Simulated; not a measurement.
# X-ray emission from the valence band of ZnO

Zincite (ZnO) (space group P6₃mc, No. 186); a = 3.249 Å and c = 5.206 Å. An LDA+U calculation by the program (a plane-wave cutoff of 420 eV and 12 × 12 × 6 k-points); the density of states was taken on 18 × 18 × 10 k-points. An effective U acts on Zn d (6 eV). Each emission line was made from the density of states around the emitting atom, broadened by 0.3 eV (Gaussian, full width), by the core hole's lifetime and by 0.05 eV more for each eV of depth, for the lifetime of the hole that is left in the band, without transition matrix elements; energies count from the valence-band top, not from the core level.

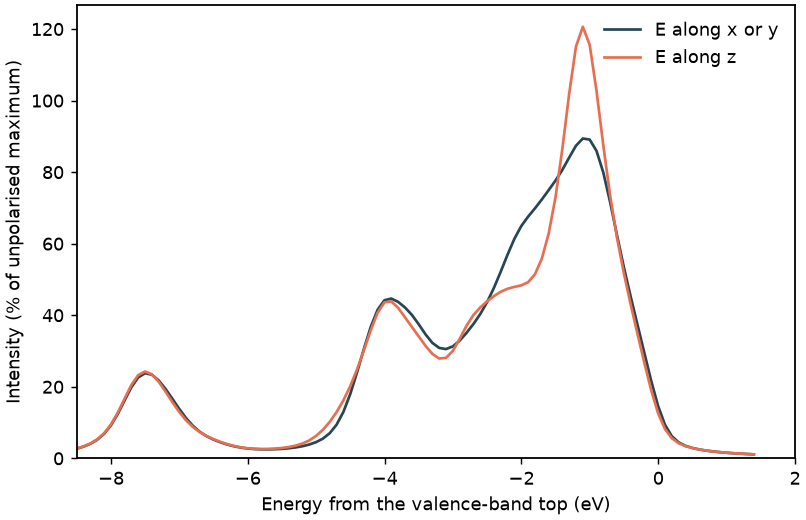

Peaks of over 60 % of a curve's maximum lie at −1.1 eV with E along x or y; −1.1 eV with E along z. The O K line shows p states of O, and light polarised along an axis picks the p orbitals that point along it. The difference between the curves is the anisotropy of these orbitals in the crystal.

Measured cost: 11 s on 4 threads of AMD EPYC 7R43 (Zen 3), shared host (SCF and DOS, LDA+U, ZnO, 4 atoms, k-mesh 12×12×6, cutoff 420 eV, dense mesh 18×18×10).
